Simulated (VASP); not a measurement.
## VGe3: a set of VASP runs

Several runs on VGe3, each with its own level, job or cell. The steps: reference run, relaxing cell and atoms (r2SCAN + D4, cell compressed, through ASE), density of states (r2SCAN + rVV10) and full relaxation (RPBE + D3 + SOC, atoms displaced, through ASE), changed input. Left out of this account: 1 further run (ase bfgs: it ended without a result to show). The start is a cell from a database of measured crystal structures.

Method: PBE, spin-polarised from a ferromagnetic start; plane waves and PAW (Ge_d, V_sv), in the first sound run; inputs show where later runs differ, in VASP 6.6.1.

The database entry behind the starting cell is an old determination (1944), so it need not match the best structure at ambient conditions.

## Step 1: The starting structure

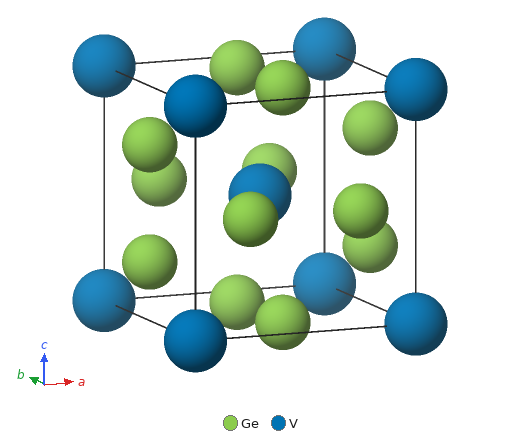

Start, viewed slightly off an axis; germanium green, vanadium blue. Some periodic images of atoms are drawn too.

Coordinates:

```
Ge V
1.0
     4.76800    0.00000    0.00000
     0.00000    4.76800    0.00000
     0.00000    0.00000    4.76800
Ge V
6 2
Direct
  0.00000 0.50000 0.25000
  0.00000 0.50000 0.75000
  0.50000 0.25000 0.00000
  0.75000 0.00000 0.50000
  0.50000 0.75000 0.00000
  0.25000 0.00000 0.50000
  0.50000 0.50000 0.50000
  0.00000 0.00000 0.00000
```

## Step 2: Reference run

A single point writes out density, ELF and potential. PBE, the usual starting point, adds the gradient of the density.

Contents of INCAR:

```
SYSTEM = VGe3
PREC = Accurate
ENCUT = 410
EDIFF = 1E-06
NELM = 100
ISMEAR = -1
SIGMA = 0.05
LREAL = .FALSE.
ALGO = Normal
GGA = PE
NBANDS = 72
ISPIN = 2
MAGMOM = 0 0 0 0 0 0 2 2
LMAXMIX = 4
LORBIT = 11
LWAVE = .FALSE.
LCHARG = .TRUE.
ISIF = 2
LELF = .TRUE.
LVHAR = .TRUE.
```

Contents of POSCAR:

```
VGe3
1.0
    4.7680000000      0.0000000000      0.0000000000
    0.0000000000      4.7680000000      0.0000000000
    0.0000000000      0.0000000000      4.7680000000
Ge V
6 2
Direct
    0.0000000000      0.5000000000      0.2500000000
    0.0000000000      0.5000000000      0.7500000000
    0.5000000000      0.2500000000      0.0000000000
    0.7500000000      0.0000000000      0.5000000000
    0.5000000000      0.7500000000      0.0000000000
    0.2500000000      0.0000000000      0.5000000000
    0.5000000000      0.5000000000      0.5000000000
    0.0000000000      0.0000000000      0.0000000000
```

Contents of KPOINTS:

```
Automatic mesh
0
Gamma
6 6 6
0 0 0
```

The projector-augmented-wave data sets are Ge_d and V_sv (PBE family, release 64).

The run is started by

```sh
mpirun -np 4 vasp_std
```

Log:

```text
[banner, memory and clock lines left out]
running    4 mpi-ranks, on    1 nodes
 distrk:  each k-point on    4 cores,    1 groups
 distr:  one band on    1 cores,    4 groups

 POSCAR found type information on POSCAR GeV
 POSCAR found :  2 types and       8 ions
 LDA part: xc-table for (Slater+PW92), standard interpolation
 POSCAR, INCAR and KPOINTS ok, starting setup
 FFT: planning ... GRIDC
 FFT: planning ... GRID_SOFT
 FFT: planning ... GRID
 WAVECAR not read
 entering main loop
       N       E                     dE             d eps       ncg     rms          rms(c)
DAV:   1     0.134677555359E+04    0.13468E+04   -0.39019E+04  7464   0.385E+03
DAV:   2     0.215305070295E+03   -0.11315E+04   -0.10753E+04  5848   0.999E+02
DAV:   3    -0.245433338562E+02   -0.23985E+03   -0.23019E+03  5880   0.258E+02
DAV:   4    -0.441434172701E+02   -0.19600E+02   -0.19064E+02  6856   0.797E+01
DAV:   5    -0.446849114433E+02   -0.54149E+00   -0.53989E+00  6400   0.161E+01    0.293E+01
DAV:   6    -0.487696692082E+02   -0.40848E+01   -0.28792E+01  6112   0.266E+01    0.254E+01
DAV:   7    -0.421327070191E+02    0.66370E+01   -0.25974E+01  6088   0.285E+01    0.119E+01
DAV:   8    -0.415824601799E+02    0.55025E+00   -0.19007E+00  6032   0.570E+00    0.483E+00
DAV:   9    -0.415950507783E+02   -0.12591E-01   -0.14395E-01  6472   0.153E+00    0.213E+00
DAV:  10    -0.416107754794E+02   -0.15725E-01   -0.29698E-02  6296   0.717E-01    0.705E-01
DAV:  11    -0.416140863311E+02   -0.33109E-02   -0.74466E-03  6480   0.507E-01    0.150E-01
DAV:  12    -0.416142298830E+02   -0.14355E-03   -0.82325E-04  6336   0.147E-01    0.676E-02
DAV:  13    -0.416142750021E+02   -0.45119E-04   -0.71997E-05  6336   0.426E-02    0.340E-02
DAV:  14    -0.416142840909E+02   -0.90889E-05   -0.65592E-06  5728   0.139E-02    0.143E-02
DAV:  15    -0.416142854002E+02   -0.13092E-05   -0.22842E-06  4912   0.102E-02    0.454E-03
DAV:  16    -0.416142853081E+02    0.92085E-07   -0.31917E-07  3208   0.309E-03
   1 F= -.41614285E+02 E0= -.41593806E+02  d E =-.409579E-01  mag=     2.5786
```

Elapsed: 73 s, on 4 MPI ranks of AMD EPYC 7R43, shared host; peak memory 0.54 GiB.

The logs omit lines about the potential files and the build; timing stands in the text.

From OUTCAR (step 2):

```text
ion  position               nearest neighbor table
   1  0.000  0.500  0.250-   2 2.38   2 2.38   8 2.67   7 2.67   8 2.67   7 2.67   4 2.92   5 2.92
                             4 2.92   6 2.92   6 2.92   3 2.92   5 2.92   3 2.92
   2  0.000  0.500  0.750-   1 2.38   1 2.38   8 2.67   7 2.67   8 2.67   7 2.67   4 2.92   5 2.92
                             4 2.92   6 2.92   6 2.92   3 2.92   5 2.92   3 2.92
   3  0.500  0.250  0.000-   5 2.38   5 2.38   8 2.67   7 2.67   7 2.67   8 2.67   4 2.92   4 2.92
                             6 2.92   1 2.92   6 2.92   1 2.92   2 2.92   2 2.92
   4  0.750  0.000  0.500-   6 2.38   6 2.38   8 2.67   8 2.67   7 2.67   7 2.67   3 2.92   3 2.92
                             5 2.92   5 2.92   1 2.92   2 2.92   1 2.92   2 2.92
   5  0.500  0.750  0.000-   3 2.38   3 2.38   8 2.67   7 2.67   7 2.67   8 2.67   1 2.92   4 2.92
                             6 2.92   4 2.92   6 2.92   1 2.92   2 2.92   2 2.92
   6  0.250  0.000  0.500-   4 2.38   4 2.38   8 2.67   8 2.67   7 2.67   7 2.67   3 2.92   3 2.92
                             5 2.92   1 2.92   1 2.92   2 2.92   5 2.92   2 2.92
   7  0.500  0.500  0.500-   1 2.67   2 2.67   3 2.67   4 2.67   5 2.67   6 2.67   3 2.67   5 2.67
                             4 2.67   6 2.67   1 2.67   2 2.67
   8  0.000  0.000  0.000-   1 2.67   2 2.67   3 2.67   4 2.67   5 2.67   6 2.67   4 2.67   6 2.67
                             1 2.67   2 2.67   3 2.67   5 2.67

  LATTYP: Found a simple cubic cell.
 ALAT       =     4.7680000000

 Subroutine GETGRP returns: Found 48 space group operations
 (whereof 24 operations were pure point group operations)

The static configuration has the point symmetry T_h .
 The point group associated with its full space group is O_h .

 Found     20 irreducible k-points:

   k-points           NKPTS =     20   k-points in BZ     NKDIM =     20   number of bands    NBANDS=     72

   dimension x,y,z NGX =    32 NGY =   32 NGZ =   32
   dimension x,y,z NGXF=    64 NGYF=   64 NGZF=   64

   ENCUT  =  410.0 eV  30.13 Ry    5.49 a.u.   7.87  7.87  7.87*2*pi/ulx,y,z

   NELECT =     110.0000    total number of electrons

 k-points in reciprocal lattice and weights: Automatic mesh
   0.00000000  0.00000000  0.00000000       0.005
   0.16666667  0.00000000  0.00000000       0.028
   0.33333333  0.00000000  0.00000000       0.028
   0.50000000  0.00000000  0.00000000       0.014
   0.16666667  0.16666667  0.00000000       0.056
   0.33333333  0.16666667  0.00000000       0.111
   0.50000000  0.16666667  0.00000000       0.056
   0.33333333  0.33333333  0.00000000       0.056
   0.50000000  0.33333333  0.00000000       0.056
[...]
0.50000000  0.50000000  0.33333333       0.028
   0.50000000  0.50000000  0.50000000       0.005

 average (electrostatic) potential at core
       1 -68.8338       2 -68.8338       3 -68.8338       4 -68.8338       5 -68.8338
       6 -68.8338       7 -69.4758       8 -69.4758

 E-fermi :  10.6950

 spin component 1
 k-point     1 :       0.0000    0.0000    0.0000
  band No.  band energies     occupation
    ...
     52       8.2355      1.00000
     53       8.2355      1.00000
     54       9.7279      1.00000
     55       9.7279      1.00000
     56       9.7279      1.00000
     57      11.4716      0.00000
     58      11.4716      0.00000
     59      11.4716      0.00000
     60      12.1502      0.00000
     61      12.1502      0.00000
    ...

 k-point     2 :       0.1667    0.0000    0.0000
  band No.  band energies     occupation
    ...
     53       9.5203      1.00000
     54       9.5461      1.00000
     55       9.8225      1.00000
     56       9.8225      1.00000
     57      10.0969      0.99999
     58      11.2894      0.00001
     59      11.2894      0.00001
     60      12.0862      0.00000
     61      12.1200      0.00000
     62      12.3470      0.00000
    ...

 k-point     3 :       0.3333    0.0000    0.0000
  band No.  band energies     occupation
    ...
     52       9.0656      1.00000
     53       9.9922      1.00000
     54       9.9922      1.00000
     55      10.5589      0.93836
     56      10.5589      0.93836
     57      11.0508      0.00081
     58      11.0508      0.00081
     59      11.1717      0.00007
     60      12.0274      0.00000
     61      12.2485      0.00000
    ...

 k-point     4 :       0.5000    0.0000    0.0000
  band No.  band energies     occupation
    ...
     52       8.4556      1.00000
     53      10.3288      0.99934
     54      10.3288      0.99934
     55      10.3751      0.99834
     56      10.3751      0.99834
     57      11.8363      0.00000
     58      11.8363      0.00000
     59      11.8839      0.00000
     60      11.8839      0.00000
     61      12.9036      0.00000
    ...

 k-point     5 :       0.1667    0.1667    0.0000
  band No.  band energies     occupation
    ...
     53       9.8555      1.00000
     54       9.8737      1.00000
     55       9.9774      1.00000
     56       9.9794      1.00000
     57      10.1924      0.99996
     58      10.7221      0.36787
     59      11.1301      0.00017
     60      12.0579      0.00000
     61      12.0841      0.00000
     62      12.6547      0.00000
    ...

 k-point     6 :       0.3333    0.1667    0.0000
  band No.  band energies     occupation
    ...
     51       8.6249      1.00000
     52       8.8225      1.00000
     53       9.6838      1.00000
     54      10.0373      1.00000
     55      10.0818      1.00000
     56      10.7169      0.39237
     57      10.8227      0.07215
     58      11.1873      0.00005
     59      11.6542      0.00000
     60      12.0700      0.00000
    ...

  Total       19.0437841     19.0437841     19.0437841      0.0000000      0.0000000      0.0000000
  in kB      281.4848934    281.4848934    281.4848934      0.0000000      0.0000000      0.0000000
  external PRESSURE =     281.4848934 kB  Pullay stress =       0.0000000 kB

  energy-cutoff  :      410.00
  volume of cell :      108.39
      direct lattice vectors                 reciprocal lattice vectors
     4.768000000  0.000000000  0.000000000     0.209731544  0.000000000  0.000000000
     0.000000000  4.768000000  0.000000000     0.000000000  0.209731544  0.000000000
     0.000000000  0.000000000  4.768000000     0.000000000  0.000000000  0.209731544

 POSITION                                       TOTAL-FORCE (eV/Angst)
 -----------------------------------------------------------------------------------
      0.00000      2.38400      1.19200         0.000000      0.000000      0.000000
      0.00000      2.38400      3.57600        -0.000000      0.000000     -0.000000
      2.38400      1.19200      0.00000         0.000000     -0.000000      0.000000
      3.57600      0.00000      2.38400        -0.000000      0.000000     -0.000000
      2.38400      3.57600      0.00000        -0.000000      0.000000      0.000000
      1.19200      0.00000      2.38400         0.000000     -0.000000     -0.000000
      2.38400      2.38400      2.38400        -0.000000     -0.000000      0.000000
      0.00000      0.00000      0.00000        -0.000000     -0.000000      0.000000
 -----------------------------------------------------------------------------------
    total drift:                                0.000000     -0.000000      0.000000

  FREE ENERGIE OF THE ION-ELECTRON SYSTEM (eV)
  ---------------------------------------------------
  free  energy   TOTEN  =       -41.6142853081 eV

  energy  without entropy=      -41.5733273850  energy(sigma->0) =      -41.59380635

 total charge
# of ion       s       p       d       tot
------------------------------------------
    1        1.175   1.255  10.115  12.546
    2        1.175   1.255  10.115  12.546
    3        1.175   1.255  10.115  12.546
    4        1.175   1.255  10.115  12.546
    5        1.175   1.255  10.115  12.546
    6        1.175   1.255  10.115  12.546
    7        2.238   6.192   3.259  11.689
    8        2.238   6.192   3.259  11.689
--------------------------------------------------
tot         11.530  19.915  67.209  98.653

 magnetization (x)
# of ion       s       p       d       tot
------------------------------------------
    1       -0.012  -0.002   0.007  -0.007
    2       -0.012  -0.002   0.007  -0.007
    3       -0.012  -0.002   0.007  -0.007
    4       -0.012  -0.002   0.007  -0.007
    5       -0.012  -0.002   0.007  -0.007
    6       -0.012  -0.002   0.007  -0.007
    7        0.017   0.022   1.112   1.151
    8        0.017   0.022   1.112   1.151
--------------------------------------------------
tot         -0.040   0.030   2.268   2.258

[... 6 further parts left out ...]
```

The magnetic state follows from one typed start and may not be the lowest. With spin, VASP writes an ELF for each channel. LASPH is off, so gradient terms of the non-spherical density inside the spheres are left out; for open d or f shells this can shift gaps and moments. At this level the cell is under a pressure of 28.1 GPa, so at these settings it is away from equilibrium.

This step gave:

* SCF cycles: 16
* electrons: 110
* bands: 72
* irreducible k-points: 20
* symmetry operations: 48
* free energy (TOTEN): -41.61 eV
* energy at zero smearing: -41.59 eV
* Fermi energy: 10.70 eV
* pressure: 28.15 GPa
* moment of the cell, from the last line of the log: 2.579 μB
* metallic: yes

Spin moment in the PAW sphere by atom:

```
atom  spin moment in the PAW sphere (μB)
 Ge1                               -0.01
 Ge2                               -0.01
 Ge3                               -0.01
 Ge4                               -0.01
 Ge5                               -0.01
 Ge6                               -0.01
  V7                                1.15
  V8                                1.15
```

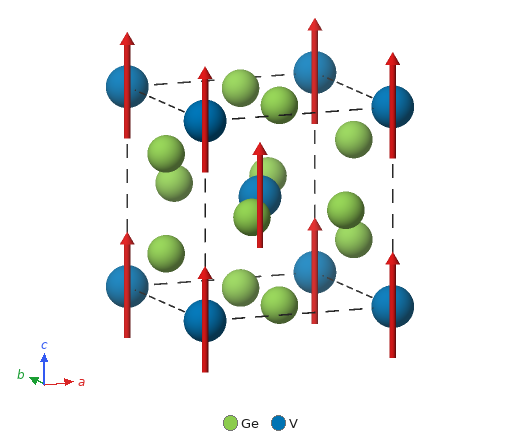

Spin moment in the PAW sphere as arrows, the longest 1.15 μB. Up and down stand for the sign. Arrows give size and sign along the axis of quantisation, drawn up and down the page. Some periodic images of atoms are drawn too.

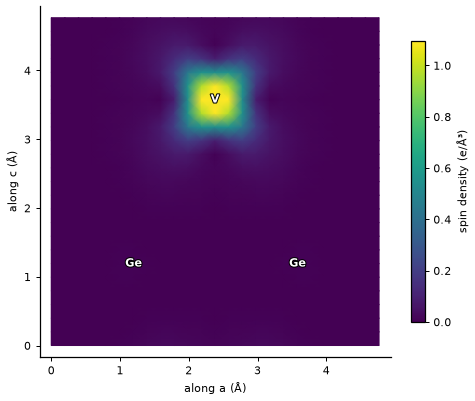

Spin density in the ac plane at fractional y = 0.000, with atoms of Ge and V within 0.2 Å of it. The map starts off the cell's origin, so that atoms lie inside it.

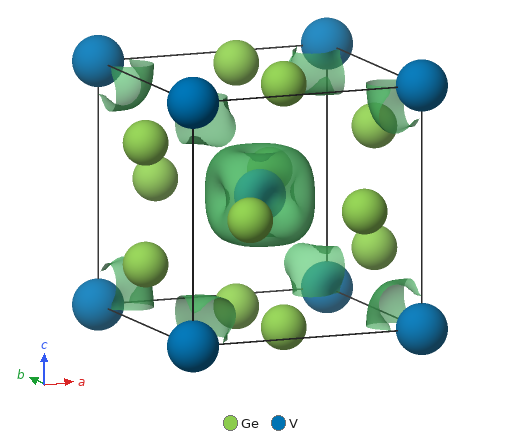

Surface of spin density = 0.055 e/Å³, which holds about 70 % of the integral of its size.

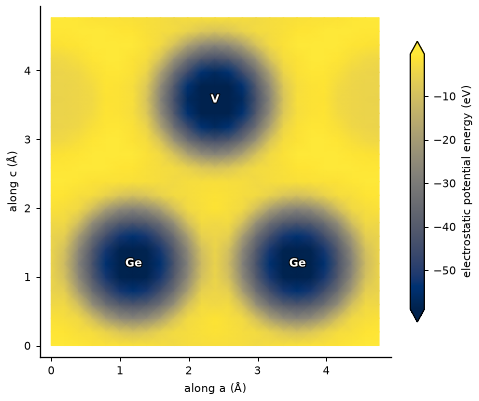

Electrostatic potential energy in the ac plane at fractional y = 0.000, with atoms of Ge and V within 0.2 Å of it. With pseudopotentials it is smooth inside the atoms' cores, unlike the true potential. The map starts off the cell's origin, so that atoms lie inside it.

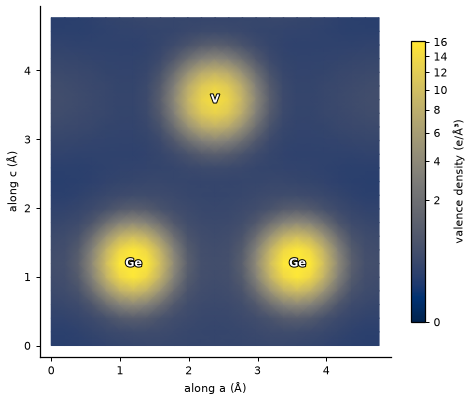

Valence density in the ac plane at fractional y = 0.000, with atoms of Ge and V within 0.2 Å of it. It is the smooth field of the valence electrons, not physical close to the nuclei. The map starts off the cell's origin, so that atoms lie inside it. The colour scale is stretched toward low values.

The pressure is 28.15 GPa and the largest force 0.000 eV/Å, so the cell is not at a minimum at these settings.

(Part 1 of 4 ends here.)

[Lines on the potential files, build, host, timing and source positions are cut from VASP's logs without a mark.]

[Logs are printed without paths, hosts, clocks, repeated set-up lines and the standing remarks that a program may print on its own settings, such as how far it seeks lower states.]

[Hosts, paths, dates, database ids (printed as entryN), source tags and the programs' standing remarks are cut or masked in the printed files.]

[A measured line is paired with the nearest computed mode of its activity, which favours agreement.]

[In band tables of VASP the shares of atoms and orbitals are scaled to a sum of 1 inside the atoms' spheres.]
